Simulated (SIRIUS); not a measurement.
System: NbAs, space group I4_1md (No. 109).

The given structure:
```
Nb As
1.0
    -1.72585    1.72585    5.84000
     1.72585   -1.72585    5.84000
     1.72585    1.72585   -5.84000
Nb As
2 2
Direct
  0.50000 0.00000 0.50000
  0.75000 0.75000 0.00000
  0.91600 0.41600 0.50000
  0.16600 0.16600 0.00000
```

Calculation (SIRIUS 7.12.0): all-electron LAPW DFT, no spin polarisation; energies at scaled volumes of the given cell, shape and fractions fixed, counted from the fit's minimum, third-order Birch-Murnaghan fit. Level: PBEsol.

- k mesh: 11×11×11
- occupations: Fermi–Dirac
- smearing width: 0.05 eV
- potentials: all electron FP LAPW
- program settings: basis apw+lo standard, gk cutoff 3.67 1/bohr, pw cutoff 20 1/bohr

Predict the energy against volume. The volume takes the values 16.35, 16.70, 17.05, 17.39, 17.74, 18.09, 18.44 Å³/atom.

A third-order Birch–Murnaghan fit gives V0 = 17.16 Å³/atom, B0 = 179 GPa and B′ = 4.5. The energy is 23.03 meV/atom at volume 16.35 Å³/atom and 47.02 meV/atom at 18.44 Å³/atom; the lowest computed point is at volume 17.05 Å³/atom (0.38 meV/atom), in a single well.

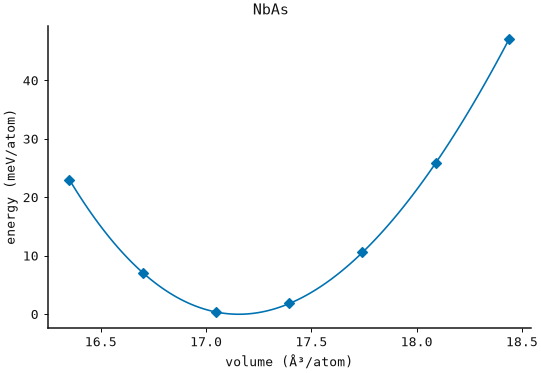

Limits of the calculation: shape and atomic fractions are frozen while scaling, which makes layered, chain and framework solids too stiff.

Timing: the PBEsol equation of state behind this (4 atoms in its input) took 70 min on 2 threads of Intel Xeon at 2.5 GHz (Skylake/Cascade Lake). The host was shared, so the time is rough.
